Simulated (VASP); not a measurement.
# Electronic density of states of TiAl₂

TiAl₂ in the orthorhombic space group Cmmm, a = 3.900 Å, b = 12.050 Å and c = 3.970 Å. A PBEsol calculation by VASP (11 × 10 × 11 k-points). The cell was relaxed with PBEsol. Zero is the Fermi level.

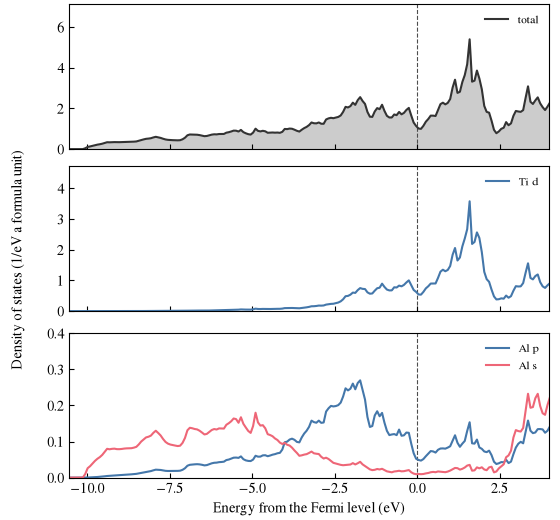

The density of states at the Fermi level is 1.1 per eV and formula unit; within 0.3 eV of it the states are mostly Ti d (about 55 %). From about −10.1 eV up to zero the filled states follow one another without a break and hold 10 electrons a formula unit. The run's other 8 electrons a formula unit lie deeper. The curves by orbital and the shares of the total count only what lies inside spheres round the atoms; the rest lies between them.

Measured cost: 63 s on 4 MPI ranks of Intel Xeon Platinum 8559C (Emerald Rapids), shared host (VASP, SCF and DOS, PBEsol, TiAl2, 6 atoms, k-mesh 11×10×11, cutoff 400 eV).
